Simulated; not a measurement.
# Charge states of Fe_Al in AlN

Fe on an Al site (Fe_Al) in AlN (P6₃mc), in a supercell of 72 atoms. The total energies were computed with r²SCAN. Formation energies are given with chemical potentials of the pure elements. For Al that is the Al-rich limit. Other conditions shift all charge states alike, by an amount that depends on the compounds of Fe too. The solid line is the lowest formation energy, dotted lines continue each charge state, and the slope is the charge.

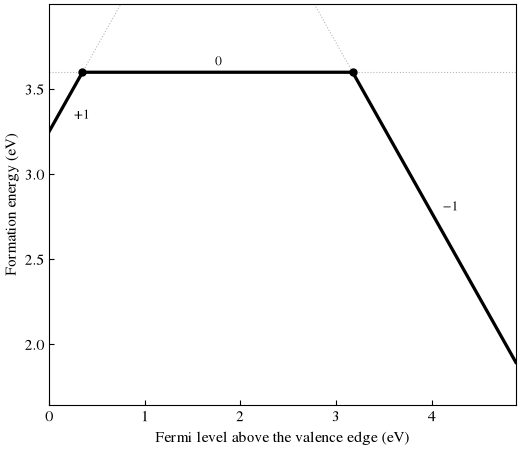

From the valence edge to the conduction edge the lowest charge state goes +1 → 0 → −1. The transition levels are ε(+1/0) = 0.35 eV and ε(0/−1) = 3.17 eV, counted from the valence edge.

Charge states from +1 to −1 were run. The corrections for finite cell size reach 0.37 eV. The gap is 4.88 eV in r²SCAN, as a rule still less than the measured one. The chemical potential of Fe is that of the pure element; where a compound with the host's elements holds it more firmly, the true limit is lower, which raises all these energies alike and leaves the levels alone.

Wall times in the study that this comes from, which may hold more runs than are used here, all on 4 threads of Arm Neoverse V1, shared host:

| run | level | formula | atoms | charge | k-mesh | cutoff | runs | wall time |
| --- | --- | --- | --- | --- | --- | --- | --- | --- |
| relaxation of atoms | r2SCAN | Al35FeN36 | 72 | -1 | 1×1×1 | 500 eV | 1 | 4.7 min |
| relaxation of atoms | r2SCAN, spin-polarised | Al35FeN36 | 72 | -1 | 1×1×1 | 500 eV | 2 | 5.7 to 14 min each |
| relaxation of atoms | r2SCAN, spin-polarised | Al35FeN36 | 72 | 0 | 1×1×1 | 500 eV | 3 | 3.4 to 7.5 min each |
| relaxation of atoms | r2SCAN | Al35FeN36 | 72 | +1 | 1×1×1 | 500 eV | 1 | 99 s |
| relaxation of atoms | r2SCAN, spin-polarised | Al35FeN36 | 72 | +1 | 1×1×1 | 500 eV | 2 | 4.4 to 7.4 min each |
| relaxation of atoms and bands | r2SCAN | AlN | 8 | 0 | 3×3×1 | 500 eV | 1 | 11 s |
| SCF, from a saved state | r2SCAN | Al35FeN36 | 72 | -1 | 2×2×2 | 500 eV | 1 | 1.8 min |
| SCF, from a saved state | r2SCAN, spin-polarised | Al35FeN36 | 72 | 0 | 2×2×2 | 500 eV | 6 | 9.7 to 15 min each |
| SCF and fields at the nuclei, from a saved state | r2SCAN, spin-polarised | Al35FeN36 | 72 | -1 | 2×2×2 | 500 eV | 2 | 3.8 to 4.3 min each |
| SCF and fields at the nuclei, from a saved state | r2SCAN, spin-polarised | Al35FeN36 | 72 | 0 | 2×2×2 | 500 eV | 3 | 3.2 to 6.4 min each |
| SCF, from a saved state | r2SCAN | Al35FeN36 | 72 | +1 | 2×2×2 | 500 eV | 1 | 86 s |
| SCF and fields at the nuclei, from a saved state | r2SCAN, spin-polarised | Al35FeN36 | 72 | +1 | 2×2×2 | 500 eV | 2 | 3.2 to 5.4 min each |
| SCF and bands | r2SCAN | AlN | 8 | 0 | 6×6×2 | 500 eV | 1 | 7.7 s |
| place-levels (post-processing) | r2SCAN | Al35FeN36 | 72 | 0 | – | – | 1 | 1.1 s |

Each time is that of one step. Some steps read the files of earlier runs, which need not all be listed here.
